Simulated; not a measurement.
**Run report: GdIrSi₃, single-point calculation**

GdIrSi₃ (I4mm, 5 atoms in the cell), computed with DFT PBEsol, scalar-relativistic, plane waves, PAW, spin-polarised.

The structure derives from a Materials Project entry. Figures and captions count atoms from 1; the log counts them from 0 in places.

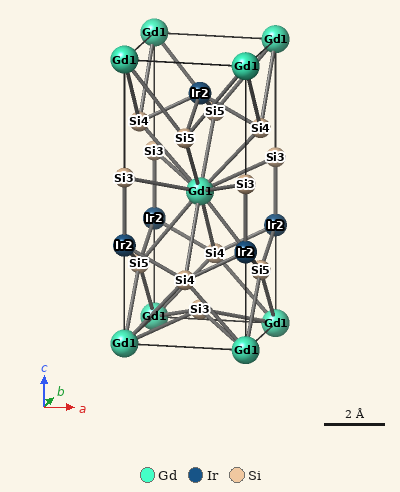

The structure (ball-and-stick view of the cell 2 times as large as that of the calculation, set on its symmetry axes, seen slightly off an axis; atoms are numbered from 1 in the order of the input). An atom can appear more than once, as a periodic image.

The input
```yaml
crystal:
  lattice:
    - [-2.11285347, 2.11285347, 4.92982354]
    - [2.11285347, -2.11285347, 4.92982354]
    - [2.11285347, 2.11285347, -4.92982354]
  atoms:
    - { symbol: Gd, position: [0.00066, 0.00066, 0.0], spin: 7.0 }
    - { symbol: Ir, position: [0.346152, 0.346152, 0.0] }
    - { symbol: Si, position: [0.584823, 0.584823, 0.0] }
    - { symbol: Si, position: [0.234945, 0.734945, 0.5] }
    - { symbol: Si, position: [0.734945, 0.234945, 0.5] }
basis:
  ecutwfc: 420
kpoints:
  mp_grid: { grid: [6, 6, 6] }
hamiltonian:
  xc: pbesol
scf:
  occupations: { method: gaussian, width: 0.1 }
  lower_state_search: "off"
output:
  forces: true
  stress: true
  eigenvalues: true
  populations: true
  hubbard: { sites: [{ species: Gd, l: f }] }
magnetization:
  spin_polarized: true
```

Hardware: 8 threads of Arm Neoverse V1, 24 GiB of memory available, shared host.

Command:
```bash
dft run input.yaml --threads 8 --pin off --max-ram 14336MiB --backend cpu --events-out ev --progress --plain --runs-dir out
```

The program's output
```
Gd: projections on atomic orbitals take those of the free atom [Kr 4d10] 4f7 5s2 5p6 5d1 6s2, of charge +0.00 (hamiltonian.pseudopotentials.projection_atoms); the dataset's partial waves leave at most 2.5e-4 of an orbital's norm unspanned inside its sphere
Engine: dft, aarch64-unknown-linux-gnu
Pseudopotentials: kind: paw
Pseudopotential: Gd, paw, valence charge 18, recommended cutoff 420 eV (normal), Gd.paw
Pseudopotential: Ir, paw, valence charge 17, recommended cutoff 420 eV (normal), Ir.paw
Pseudopotential: Si, paw, valence charge 4, recommended cutoff 420 eV (normal), Si.paw
Functional definition: PBEsol
  exchange = pbesol_x
  correlation = pbesol_c
Crystal: 5 atoms, lattice volume = 88.030 Å³
Basis set: ecut = 420 eV, 1685 PW (Γ), exchange–correlation on 80×80×80 points (8 copies of the dense FFT grid, shifted against one another)
Bands: 33, of which v1, the nominal top of the filled ones, is band 24 counted from 1 (23 counted from 0)
Symmetry: 8 space group operations
Space group: I4mm (ITA 107), of the structure as read, at distance tolerance 4.4e-5 Å
Magnetic group: BNS 107.227 (UNI 887), of the structure as read, at distance tolerance 4.4e-5 Å
k-points: 30 of 216 (time reversal used)
Non-local potential: Gd, projectors of the file, l = 0: 3, l = 1: 2, l = 2: 2, l = 3: 3
Non-local potential: Ir, projectors of the file, l = 0: 3, l = 1: 2, l = 2: 2, l = 3: 1
Non-local potential: Si, projectors of the file, l = 0: 2, l = 1: 2, l = 2: 2
PAW form: soft (Blöchl's): semilocal exchange-correlation on the pseudo side does not see the compensation charge
PAW frozen core: Gd, regenerated for the run's functional, and the local potential with it (the file was generated under x = pbe(κ = 0.804, μ = 0.2195149727645171), c = pbe(β = 0.06672455060314922))
PAW frozen core: Ir, regenerated for the run's functional, and the local potential with it (the file was generated under x = pbe(κ = 0.804, μ = 0.2195149727645171), c = pbe(β = 0.06672455060314922))
PAW frozen core: Si, regenerated for the run's functional, and the local potential with it (the file was generated under x = pbe(κ = 0.804, μ = 0.2195149727645171), c = pbe(β = 0.06672455060314922))
PAW one-centre angular grid: Gd, 590 points (default); XC on 64 Gauss nodes
PAW one-centre angular grid: Ir, 590 points (default); XC on 64 Gauss nodes
PAW one-centre angular grid: Si, 110 points (default); XC on 64 Gauss nodes
Initial density: superposition of atomic densities (chi_scale 0.1, normalization cell, long waves kept (reshape's long-wave potential 0.00 eV rms))
Starting moments: Σ|m| = 7 μB on 1 of 5 sites
Initial wavefunctions: pseudopotential atomic-orbital guess
Functional: x = pbesol(κ = 0.804, μ = 0.12345679012345678), c = pbesol(β = 0.046)
SCF iter   1: F=—  HF=-22899.429612 eV  |F-HF|=—  |Δ(HF+E_count)|=         —  Δρ=3.12e-1 (↑1.70e-1 ↓3.12e-1)  dr2=2.63e2  dr2_m=7.46e0  M=2.706 μB ∫|m|=2.709 μB  β_m=0.04  ethr=3.10e-3  ⟨swp⟩=6.3  Hψ=8410  notcnv=0
Mixer restart at iter 1: flushing history
preconditioner: auto → Kerker (q_TF=auto, 2.457 Å⁻¹)  [metal: Δε(μ)=0.001 eV  Ē_g=8.697 eV  σ=0.100 eV  W_gap=0.01  n_scr=22 (ndim 8)  ℏωp=24.1 eV  f_vac=0.000  D(μ)=21.04/eV (n_scr^D=414)]
spin=Collinear: Kerker preconditioning applied to the charge; magnetization (m = ρ↑ − ρ↓) channel mixes plain (no charge-response kernel on spin).
SCF iter   2: F=—  HF=-22894.881058 eV  |F-HF|=—  |Δ(HF+E_count)|=    4.55e0  Δρ=1.46e-1 (↑1.46e-1 ↓1.32e-1)  dr2=1.26e1  dr2_m=1.43e1  M=6.550 μB ∫|m|=6.785 μB  β_m=1.00  ethr=3.10e-3  ⟨swp⟩=3.4  Hψ=4257  notcnv=0  defer=160
SCF iter   3: F=—  HF=-22893.296404 eV  |F-HF|=—  |Δ(HF+E_count)|=    1.58e0  Δρ=1.46e-1 (↑5.02e-2 ↓1.46e-1)  dr2=4.56e1  dr2_m=2.08e0  M=4.895 μB ∫|m|=4.990 μB  β_m=0.09  ethr=3.10e-3  ⟨swp⟩=3.0  Hψ=4350  notcnv=0  defer=96
Mixer restart at iter 3: flushing history
SCF iter   4: F=—  HF=-22892.775984 eV  |F-HF|=—  |Δ(HF+E_count)|=   5.20e-1  Δρ=6.79e-2 (↑3.39e-2 ↓6.79e-2)  dr2=1.56e0  dr2_m=1.91e0  M=6.871 μB ∫|m|=7.131 μB  β_m=0.23  ethr=3.10e-3  ⟨swp⟩=3.2  Hψ=3970  notcnv=0  defer=113
Mixer restart at iter 4: flushing history
SCF iter   5: F=—  HF=-22892.691379 eV  |F-HF|=—  |Δ(HF+E_count)|=   8.46e-2  Δρ=5.20e-2 (↑2.67e-2 ↓5.20e-2)  dr2=1.13e0  dr2_m=1.09e0  M=6.830 μB ∫|m|=7.090 μB  β_m=0.43  ethr=3.10e-3  ⟨swp⟩=2.0  Hψ=2739  notcnv=0  defer=125
Mixer restart at iter 5: flushing history
SCF iter   6: F=—  HF=-22892.852879 eV  |F-HF|=—  |Δ(HF+E_count)|=   1.61e-1  Δρ=2.86e-2 (↑1.68e-2 ↓2.86e-2)  dr2=7.08e-1  dr2_m=3.01e-1  M=6.758 μB ∫|m|=7.006 μB  β_m=1.00  ethr=2.41e-3  ⟨swp⟩=2.0  Hψ=2476  notcnv=0  defer=142
SCF iter   7: F=—  HF=-22893.845194 eV  |F-HF|=—  |Δ(HF+E_count)|=   9.92e-1  Δρ=1.56e-2 (↑7.59e-3 ↓1.56e-2)  dr2=3.92e-1  dr2_m=2.30e-2  M=6.834 μB ∫|m|=7.086 μB  β_m=0.30  ethr=1.51e-3  ⟨swp⟩=2.2  Hψ=3008  notcnv=0  defer=162
Mixer restart at iter 7: flushing history
spin-set hold released at iteration 7 (site moments contracting): the magnetisation degrees of freedom join the quasi-Newton model from the next iteration; the mixer history was flushed
SCF iter   8: F=—  HF=-22894.848692 eV  |F-HF|=—  |Δ(HF+E_count)|=    1.00e0  Δρ=5.38e-3 (↑5.07e-3 ↓5.38e-3)  dr2=1.41e-1  dr2_m=7.50e-4  M=6.759 μB ∫|m|=7.004 μB  β_m=0.61  ethr=8.34e-4  ⟨swp⟩=2.2  Hψ=3271  notcnv=0  defer=168
SCF iter   9: F=—  HF=-22896.288820 eV  |F-HF|=—  |Δ(HF+E_count)|=    1.44e0  Δρ=2.40e-2 (↑1.40e-2 ↓2.40e-2)  dr2=1.30e0  dr2_m=2.62e-2  M=6.942 μB ∫|m|=7.151 μB  β_m=0.46  ethr=3.00e-4  ⟨swp⟩=3.8  Hψ=5391  notcnv=0  defer=93
SCF iter  10: F=—  HF=-22895.852752 eV  |F-HF|=—  |Δ(HF+E_count)|=   4.36e-1  Δρ=1.24e-2 (↑1.89e-3 ↓1.24e-2)  dr2=1.94e-1  dr2_m=2.58e-2  M=6.907 μB ∫|m|=7.135 μB  β_m=0.57  ethr=3.00e-4  ⟨swp⟩=3.4  Hψ=4526  notcnv=0  defer=91
SCF iter  11: F=—  HF=-22895.838618 eV  |F-HF|=—  |Δ(HF+E_count)|=   1.41e-2  Δρ=1.00e-2 (↑1.44e-3 ↓1.00e-2)  dr2=1.27e-1  dr2_m=1.70e-2  M=6.899 μB ∫|m|=7.128 μB  β_m=0.78  ethr=3.00e-4  ⟨swp⟩=1.6  Hψ=2440  notcnv=0  defer=90
SCF iter  12: F=—  HF=-22895.814240 eV  |F-HF|=—  |Δ(HF+E_count)|=   2.44e-2  Δρ=7.86e-4 (↑7.86e-4 ↓7.37e-4)  dr2=1.59e-3  dr2_m=2.79e-4  M=6.843 μB ∫|m|=7.087 μB  β_m=0.73  ethr=2.70e-4  ⟨swp⟩=2.4  Hψ=3045  notcnv=0  defer=90
SCF iter  13: F=—  HF=-22895.814106 eV  |F-HF|=—  |Δ(HF+E_count)|=   1.34e-4  Δρ=3.31e-4 (↑3.31e-4 ↓2.06e-4)  dr2=2.40e-4  dr2_m=2.33e-5  M=6.842 μB ∫|m|=7.086 μB  β_m=0.84  ethr=3.39e-6  ⟨swp⟩=2.1  Hψ=3194  notcnv=0  defer=90
SCF iter  14: F=—  HF=-22895.814148 eV  |F-HF|=—  |Δ(HF+E_count)|=   4.23e-5  Δρ=3.14e-4 (↑1.11e-4 ↓3.14e-4)  dr2=1.50e-4  dr2_m=2.63e-5  M=6.843 μB ∫|m|=7.088 μB  β_m=0.92  ethr=5.10e-7  ⟨swp⟩=2.0  Hψ=3041  notcnv=0  defer=90
SCF iter  15: F=—  HF=-22895.814120 eV  |F-HF|=—  |Δ(HF+E_count)|=   2.88e-5  Δρ=3.51e-5 (↑3.17e-5 ↓3.51e-5)  dr2=7.25e-6  dr2_m=1.59e-7  M=6.841 μB ∫|m|=7.086 μB  β_m=0.91  ethr=3.20e-7  ⟨swp⟩=1.7  Hψ=2252  notcnv=0  defer=90
SCF iter  16: F=—  HF=-22895.814122 eV  |F-HF|=—  |Δ(HF+E_count)|=   2.24e-6  Δρ=2.09e-5 (↑1.27e-5 ↓2.09e-5)  dr2=1.39e-6  dr2_m=8.30e-8  M=6.841 μB ∫|m|=7.086 μB  β_m=0.95  ethr=1.54e-8  ⟨swp⟩=2.5  Hψ=3003  notcnv=0  defer=90
SCF iter  17: F=—  HF=-22895.814122 eV  |F-HF|=—  |Δ(HF+E_count)|=   2.75e-7  Δρ=1.28e-5 (↑4.03e-6 ↓1.28e-5)  dr2=1.80e-7  dr2_m=4.84e-8  M=6.841 μB ∫|m|=7.086 μB  β_m=0.98  ethr=2.96e-9  ⟨swp⟩=2.0  Hψ=2959  notcnv=0  defer=90
SCF iter  18: F=-22895.814122 eV  HF=-22895.814122 eV  |F-HF|=1.75e-9  |Δ(HF+E_count)|=   2.87e-8  Δρ=1.35e-6 (↑8.39e-7 ↓1.35e-6)  dr2=3.10e-9  dr2_m=6.53e-10  M=6.841 μB ∫|m|=7.086 μB  ethr=2.13e-10  ⟨swp⟩=11.1  Hψ=8053  notcnv=0
SCF 1 converged in 18 iterations: F = -22895.814122 eV  dr2 = 3.10e-9
  greatest PAW one-centre occupation: 1.000 electrons in one spin orbital (limit 2), on the Ir atom at site 1 (counted from 0), in its partial waves of l = 0
```

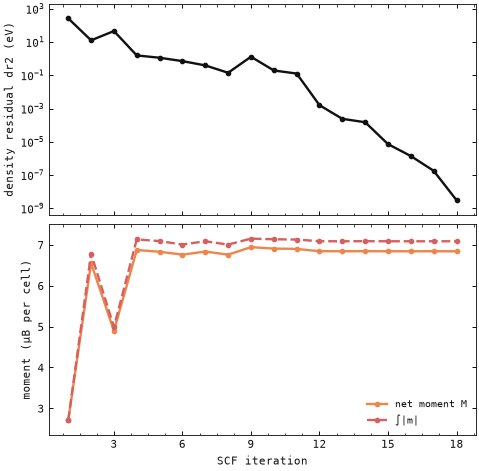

Convergence of the self-consistent field: density residual dr2 and magnetic moment against the SCF iteration. The residual falls unevenly and jumps up by a factor of two or more 2 times on the way down. The net moment goes from 2.7 to 6.8 μB per cell.

```
SCF converged after 18 iterations
Magnetization: 6.8407 μB (26.9204 up, 20.0796 down)
Absolute magnetization: 7.0864 μB (∫|ρ↑−ρ↓|, with the PAW one-centre terms)
Spin contamination: 0.1300 ħ² per cell (⟨S²⟩ above its minimum at these occupations)
Per-site moments (μB) at R_I (Å): [(6.8893886094209575, 1.2792087651978354), (-0.018408599650764308, 0.9706998791451553), (-0.016010250833516104, 0.9706998791451553), (-0.01565998843359352, 0.9819214156120247), (-0.01565998843359347, 0.9819214156120247)]
Free energy (F): -22895.814122 eV
Harris-Foulkes:  -22895.814122 eV  (|F-HF|=1.75e-9)
Internal energy: -22895.804924 eV  (E = F + TS)
E sigma→0 (E₀):  -22895.809523 eV
Entropy (-TS):   -0.009197 eV (-1.839 meV/atom)
Fermi energy:    13.816670 eV
--- Per-component energies (eV) ---
  E_band       = -190.223372
  E_kinetic    = 1149.871770
  E_local      = -4247.332215  (includes V_loc(G=0)·N_el)
  E_nonlocal   = 446.940932
  E_hartree    = 1753.239100
  E_xc         = -665.047460
  E_vxc        = -696.426550  (∫ρ·V_xc dr)
  E_paw        = -16933.775748  (= ΣΔE_a)
  E_vpaw       = -349.756578  (= ΣTr[D̂ρ^β])
  E_aug_tail   = 0.000085  (compensation charges beyond the density's cutoff)
  E_ewald      = -4400.722525
  E_core_change = 1.021138  (= ΣΔE_core)
  E_smearing   = -0.009197  (= −TS)
  E_closure    = -0.000000  (closes the sum)
  Σ components = -22895.814122   (vs F -22895.814122, Δ=0.00e0)
--- Forces (eV/Å), atoms counted from 1 ---
  atom   1  Gd     0.00000000     0.00000000     0.12526462
  atom   2  Ir    -0.00000000    -0.00000000    -0.07722622
  atom   3  Si     0.00000000     0.00000000    -0.22976531
  atom   4  Si    -0.00000000     0.00000000     0.09087190
  atom   5  Si     0.00000000     0.00000000     0.09087190
  max |Σ_I F_I| component: 1.69e-5 eV/Å
--- Stress (GPa, compression-positive) ---
       -5.299872       0.000000      -0.000000
        0.000000      -5.299872      -0.000000
       -0.000000      -0.000000      -5.622787
  P = ⅓ Tr σ = -5.4075 GPa (-54.075 kbar)
--- Band table (eV; the first three rows and the last of 60) ---
  k-point 0 ↑: bands = ["-78.5371", "-35.4479", "-35.4409", "-35.4409", "-31.2210", "-8.7523", "-8.6382", "-8.6382", "1.5497", "6.7935", "7.0502", "8.3557", "8.3557", "9.0772", "9.3588", "9.3588", "9.3752", "9.3895", "9.4255", "9.4255", "9.5515", "10.5218", "10.6306", "10.8515", "12.0714", "12.0714", "14.0438", "14.0438", "14.3382", "15.7514", "16.1905", "17.3497", "17.3497"]
  k-point 1 ↑: bands = ["-78.5371", "-35.4477", "-35.4416", "-35.4415", "-31.2196", "-8.7467", "-8.6647", "-8.6596", "2.0238", "6.3002", "6.8133", "7.9101", "8.6697", "9.2283", "9.3561", "9.3594", "9.3806", "9.3808", "9.4022", "9.4095", "9.8324", "10.1899", "10.6218", "11.1740", "11.9264", "12.2971", "12.6702", "13.7385", "15.0831", "16.3058", "16.5098", "17.0402", "17.2359"]
  k-point 2 ↑: bands = ["-78.5371", "-35.4474", "-35.4427", "-35.4427", "-31.2170", "-8.7375", "-8.7080", "-8.7022", "3.2752", "5.4192", "6.3760", "7.6448", "8.9595", "9.2697", "9.2907", "9.3552", "9.3833", "9.3878", "9.4210", "9.4473", "9.4674", "9.7243", "10.3989", "11.3830", "11.4615", "11.4657", "12.1886", "15.8908", "15.9364", "16.3507", "17.0650", "17.1765", "17.4756"]
  k-point 29 ↓: bands = ["-78.5475", "-35.4607", "-35.4533", "-35.4533", "-28.2037", "-6.6228", "-6.4478", "-6.4478", "2.3423", "5.0885", "6.7893", "8.7848", "8.7848", "8.7965", "10.6772", "11.0322", "11.0322", "11.5454", "13.1177", "14.2662", "14.3941", "14.3941", "14.4651", "14.5474", "14.5909", "14.5909", "14.8834", "14.8834", "15.4976", "15.9111", "16.3844", "17.3707", "17.3707"]
--- Löwdin populations: 5 sites ---
  site symbol       q [e]    m [muB]
     0     Gd     17.7744     6.9857
     1     Ir     16.7001    -0.0231
     2     Si      4.1385    -0.0365
     3     Si      4.0041    -0.0359
     4     Si      4.0041    -0.0359
  spilling = 0.008059 (of n_electrons = 47.000000)
--- Occupation matrices: 1 shell (Löwdin-built; ε = 2.00e-2, provisional) ---
  Gd0 f_4F: site group C4v (4mm)
  Gd0 f_4F up     Tr n = 6.9920  λ = 0.998 0.999 0.999 0.999 0.999 0.999 0.999  [7× z3 0.14 E(0.57)]
  Gd0 f_4F dn     Tr n = 0.1919  λ = 0.010 0.010 0.027 0.033 0.033 0.037 0.044  [7× z3 0.14 E(0.57)]
  Tr n, λ and their labels are of the run-group-symmetrised matrices; stabiliser: 8 of 16 elements of G0×{1,Θ} (closed), max defect 2.7e-15 at τ = 4.2e-3
```

File populations.tsv
```
# site	symbol	l	j	q_up	q_dn
# orbitals = lowdin
# n_electrons = 47.000000
# spilling = 0.008059
# projection_atom_Gd: [Kr 4d10] 4f7 5s2 5p6 5d1 6s2
0	Gd	0_5S	-	0.985418	0.987863
0	Gd	0_6S	-	0.222191	0.208092
0	Gd	1_5P	-	2.991275	2.985314
0	Gd	2_5D	-	1.189233	1.021184
0	Gd	3_4F	-	6.991979	0.191897
1	Ir	0_5S	-	0.982619	0.982511
1	Ir	0_6S	-	0.322850	0.326820
1	Ir	1_5P	-	2.991965	2.992321
1	Ir	2_5D	-	4.041026	4.059958
2	Si	0_3S	-	0.628377	0.633117
2	Si	1_3P	-	1.422614	1.454402
3	Si	0_3S	-	0.646846	0.655175
3	Si	1_3P	-	1.337229	1.364848
4	Si	0_3S	-	0.646846	0.655175
4	Si	1_3P	-	1.337229	1.364848
```

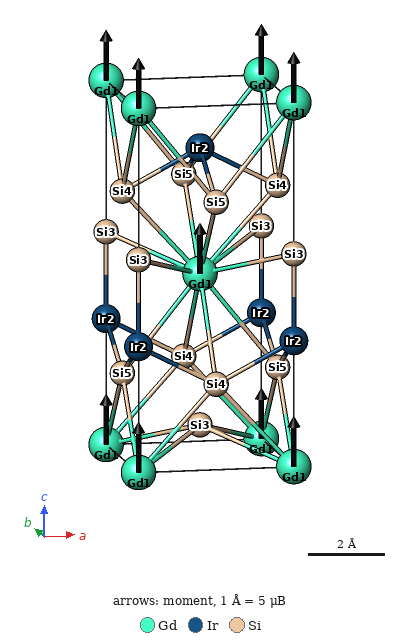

Magnetic moments of the sites as black arrows (ball-and-stick view of the cell 2 times as large as that of the calculation, set on its symmetry axes, seen slightly off an axis; atoms are numbered from 1 in the order of the input); small moments hardly show. The run is collinear, so the axis drawn is arbitrary. Site moments: Gd1 (6.89 μB). They are counted near the atoms and needn't add up to the moment of the cell.

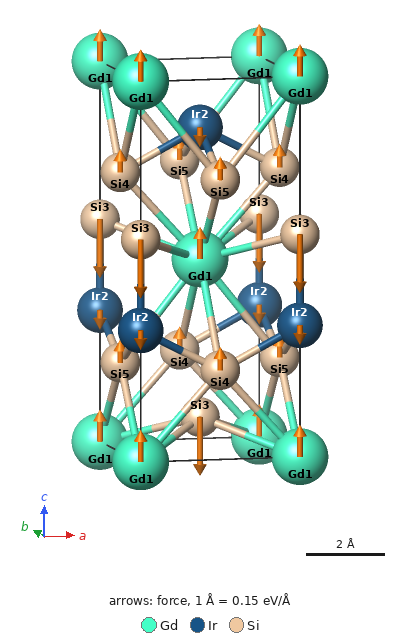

Forces on the atoms as orange arrows (ball-and-stick view of the cell 2 times as large as that of the calculation, set on its symmetry axes, seen slightly off an axis; atoms are numbered from 1 in the order of the input). The largest act on Si3 (0.23 eV/Å); Gd1 (0.13 eV/Å); Si4, Si5 (0.09 eV/Å); Ir2 (0.08 eV/Å). The geometry is not a stationary point of this energy.

Results in brief

| quantity | value |
| --- | --- |
| outcome | converged |
| space group (tolerance 0.01 Å) | I4mm (107) |
| electrons treated | 47 |
| free energy | −22895.8141 eV |
| Fermi energy | 13.817 eV |
| gap on the k-point mesh | none (metallic) |
| net moment of the cell | 6.84 μB |
| integrated absolute moment | 7.09 μB |
| pressure | −5.41 GPa |
| largest force (length of the vector) | 0.230 eV/Å |
| wall time | 7.2 s (CPU time 51 s) |
| peak memory | 0.58 GiB |

Remarks

The electronic state found may not be the lowest one. Spin–orbit coupling is left out, which matters for Ir. The cell is under a tension of 5.4 GPa at this level, so it is not at its equilibrium volume.
